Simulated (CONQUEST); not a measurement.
**Run report: TiO, single-point calculation at one volume of an equation of state**

The run: single-point calculation at one volume of an equation of state of TiO (P-6m2, 4 atoms in the cell). Method and program: Kohn-Sham DFT of a periodic cell, PBEsol, PseudoDojo NC PBEsol, no spin polarisation (CONQUEST 1.3).

The structure derives from an entry of the Crystallography Open Database. It belongs to a series of runs on one base structure; here: volume scaled by 1.02.

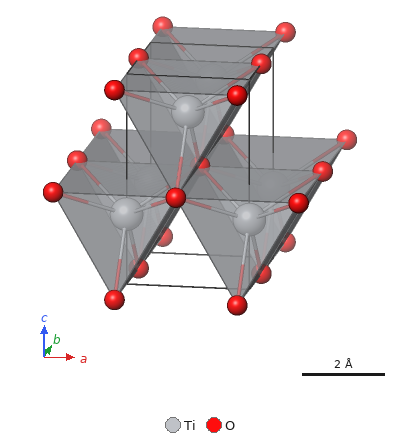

The input geometry (polyhedral view of the cell of the calculation, seen slightly off an axis; polyhedra are completed across the faces of the cell).

## Input file
```
IO.Title TiO
IO.Coordinates coords.dat
IO.FractionalAtomicCoords T
IO.Iprint 2
IO.Iprint_init 1
General.NumberOfSpecies 2
General.PseudopotentialType hamann
AtomMove.TypeOfRun static
AtomMove.FullStress T
Grid.PointsAlongX 32
Grid.PointsAlongY 36
Grid.PointsAlongZ 60
DM.SolutionMethod diagon
Diag.MPMesh T
Diag.GammaCentred T
Diag.MPMeshX 9
Diag.MPMeshY 8
Diag.MPMeshZ 5
Diag.kT 0.00183747
minE.SCTolerance 1e-6
SC.MaxIters 100
IO.AtomChargeOutput T
%block ChemicalSpeciesLabel
1 47.880 Ti
2 16.000 O
%endblock
```

Machine: 1 thread of AMD EPYC (Zen 3), 32 GiB of memory available, shared host.

Run as:
```bash
OMP_NUM_THREADS=1 Conquest
```

## Log
```
Simulation cell dimensions:     5.7657 a0 x     6.1589 a0 x     9.9865 a0

      Atomic coordinates (a0)
         Atom         X         Y         Z  Species
            1    0.0000    0.0000    3.3288        1
            2    2.8828    0.0000    8.3221        1
            3    0.0000    3.0794    0.0000        2
            4    2.8828    3.0794    4.9932        2

         Monkhorst-Pack mesh:   9 x   8 x   5 gamma-centred
        This calculation includes non-local pseudopotentials,
         with a maximum core radius of      8.22691935

    Job title: TiO
    Job to be run: static calculation

    Ground state search:
      Support functions represented with PAO basis
      1:1 PAO to SF mapping
      Non-spin-polarised electrons
      Solving for the K matrix using diagonalisation
      Using Fermi-Dirac smearing

    Integration grid size:     32 x   36 x   60

    Integration grid spacing:  0.180 a0 x 0.171 a0 x 0.166 a0

    Number of species:  2
    --------------------------------------------------------
    |   #  mass (au)  Charge (e)  SF Rad (a0)  NSF  Label  |
    --------------------------------------------------------
    |   1     47.880      12.000        8.468   19  Ti     |
    |   2     16.000       6.000        5.045   13  O      |
    --------------------------------------------------------
          SCF tolerance:                 0.00000100
          SCF iterations:               100

    LibXC version:  6. 2. 2
    Using the GGA functional Perdew, Burke & Ernzerhof SOL
    Using the GGA functional Perdew, Burke & Ernzerhof SOL

           radial cut-off to be used is taken to be max PAO cut-off radius for this species:    8.226919

           greatest ang. mom. for making density from PAOs:  2

           radial cut-off to be used is taken to be max PAO cut-off radius for this species:    4.856058

           greatest ang. mom. for making density from PAOs:  2
    Minimum blocs/proc is     1080. Maximum blocs/proc is     1080
    set_atom_dens: In set_atomic_density, electrons :      36.000000000000
 matrix_size & matrix_size_padH =           64          64

    Screened ion int: energy:    -118.507290196191 Ha

    new_SC_potl: Starting.  Tolerance:  0.10000E-05

    PulayMixSC: Starting Pulay mixing, A_up =  0.500 A_dn =  0.500
    PulayMixSC: Spin non-polarised calculation.
          Harris-Foulkes Energy            :      -151.733511726091649 Ha
          GroundState Energy (E-(1/2)TS)   :      -151.733533550340297 Ha
          Free Energy (E-TS)               :      -151.733555374588974 Ha
          DFT Total Energy                 :      -151.487210013080784 Ha
          Total number of electrons        :        36.000000000000327
    PulayMixSC: Pulay iteration     1 residual:              0.62778E-02
          Harris-Foulkes Energy            :      -151.768376348643812 Ha
          GroundState Energy (E-(1/2)TS)   :      -151.768447570354567 Ha
          Free Energy (E-TS)               :      -151.768518792065294 Ha
          DFT Total Energy                 :      -151.131401520034700 Ha
          Total number of electrons        :        36.000007439917255
    PulayMixSC: Pulay iteration     2 residual:              0.10177E-01
          Harris-Foulkes Energy            :      -151.672596256830673 Ha
          GroundState Energy (E-(1/2)TS)   :      -151.672641607198358 Ha
          Free Energy (E-TS)               :      -151.672686957566043 Ha
          DFT Total Energy                 :      -151.665514562697410 Ha
          Total number of electrons        :        36.000008307641110
    PulayMixSC: Pulay iteration     3 residual:              0.15708E-02
          Harris-Foulkes Energy            :      -151.672652129775884 Ha
          GroundState Energy (E-(1/2)TS)   :      -151.672706990118371 Ha
          Free Energy (E-TS)               :      -151.672761850460859 Ha
          DFT Total Energy                 :      -151.663913069770075 Ha
          Total number of electrons        :        36.000011105256654
    PulayMixSC: Pulay iteration     4 residual:              0.11911E-02
          Harris-Foulkes Energy            :      -151.670936383416176 Ha
          GroundState Energy (E-(1/2)TS)   :      -151.670985767392125 Ha
          Free Energy (E-TS)               :      -151.671035151368102 Ha
          DFT Total Energy                 :      -151.670927293508612 Ha
          Total number of electrons        :        36.000011039964825
    PulayMixSC: Pulay iteration     5 residual:              0.51262E-04
          Harris-Foulkes Energy            :      -151.670934117023279 Ha
          GroundState Energy (E-(1/2)TS)   :      -151.670983481896570 Ha
          Free Energy (E-TS)               :      -151.671032846769862 Ha
          DFT Total Energy                 :      -151.670933579580094 Ha
          Total number of electrons        :        36.000010731948116
    PulayMixSC: Pulay iteration     6 residual:              0.13957E-04
          Harris-Foulkes Energy            :      -151.670933496010377 Ha
          GroundState Energy (E-(1/2)TS)   :      -151.670982912975830 Ha
          Free Energy (E-TS)               :      -151.671032329941283 Ha
          DFT Total Energy                 :      -151.670933245713087 Ha
          Total number of electrons        :        36.000011663555995
    PulayMixSC: Pulay iteration     7 residual:              0.81404E-05
          Harris-Foulkes Energy            :      -151.670933560065777 Ha
          GroundState Energy (E-(1/2)TS)   :      -151.670983016660330 Ha
          Free Energy (E-TS)               :      -151.671032473254883 Ha
          DFT Total Energy                 :      -151.670933559179502 Ha
          Total number of electrons        :        36.000011894991836
    PulayMixSC: Pulay iteration     8 residual:              0.49397E-06
    PulayMixSC: Reached SCF tolerance of  0.49397E-06 after      8 iterations
      | Number of electrons      =        36.000012
      |* band energy as 2Tr[K.H] =       -36.692335681895386 Ha
      |  screened ion-ion energy =      -118.507290196191121 Ha
      |  Ha correction           =         0.464554542398533 Ha
      |  XC correction           =         3.064146369103424 Ha
      | GS Energy as E-(1/2)TS   =      -151.670983016660330 Ha
      | Free Energy as E-TS      =      -151.671032473254883 Ha
      |* Harris-Foulkes energy   =      -151.670933560065777 Ha
      |* DFT total energy        =      -151.670933559179502 Ha
      |  estimated accuracy      =        -0.000000000886274 Ha

    force: Forces on atoms (Ha/a0)
    force:  Atom   X              Y              Z
    force:     1   0.0000000000   0.0000000000  -0.0000572300
    force:     2  -0.0000000000   0.0000000000  -0.0000572285
    force:     3   0.0000000000  -0.0000000000  -0.0003268999
    force:     4  -0.0000000000   0.0000000000  -0.0003268972

    force: Maximum force :        0.00032690(Ha/a0) on atom         3 in z direction
    force: Force Residual:        0.00023467 Ha/a0
    force: Total stress:         34.14700625     0.00000000     0.00000000 GPa
                             0.00000000    53.56378842     0.00000000
                             0.00000000     0.00000000    33.56618951
    force: Average pressure:    -40.42566139 GPa

    force: Finished force
    get_E_and_F: Change in energy during last step of electronic optimisation: -0.64055E-07

    BIBLIOGRAPHY: Please consider citing the following references in the conquest.bib file

    CONQUEST:         Bowler2002pt, Miyazaki2004, Nakata2020
    Basis:            Bowler2019
    DM:               Bowler:2006xr
    Pseudopotentials: Hamann2013, Bowler2019
    XC references from LibXC:
```

## File coords.dat
```
    5.7656931739     0.0000000000     0.0000000000
    0.0000000000     6.1588864364     0.0000000000
    0.0000000000     0.0000000000     9.9864735185
4
  0.0000000000   0.0000000000   0.3333333330 1 T T T
  0.5000000000   0.0000000000   0.8333333330 1 T T T
  0.0000000000   0.5000000000   0.0000000000 2 T T T
  0.5000000000   0.5000000000   0.5000000000 2 T T T
```

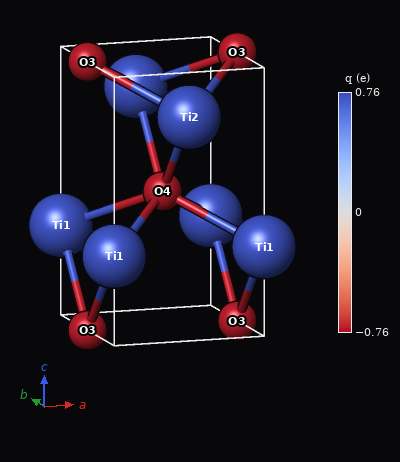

Mulliken charges, as the colour of each atom (ball-and-stick view of the cell of the calculation, seen slightly off an axis; atoms are numbered from 1 in the order of the input). By element: Ti +0.72 and O −0.72 e.

## Results in brief

- outcome: converged
- space group (tolerance 0.01 Å): P-6m2 (187)
- electrons treated: 36
- free energy: −4127.1790 eV
- Fermi energy: −6.055 eV
- gap on the k-point mesh: none (metallic)
- pressure: −40.43 GPa
- largest force (length of the vector): 0.017 eV/Å
- wall time: 5.6 min
- peak memory: 0.86 GiB

## Remarks

The cell is under a tension of 40 GPa at this level, so it is not at its equilibrium volume.
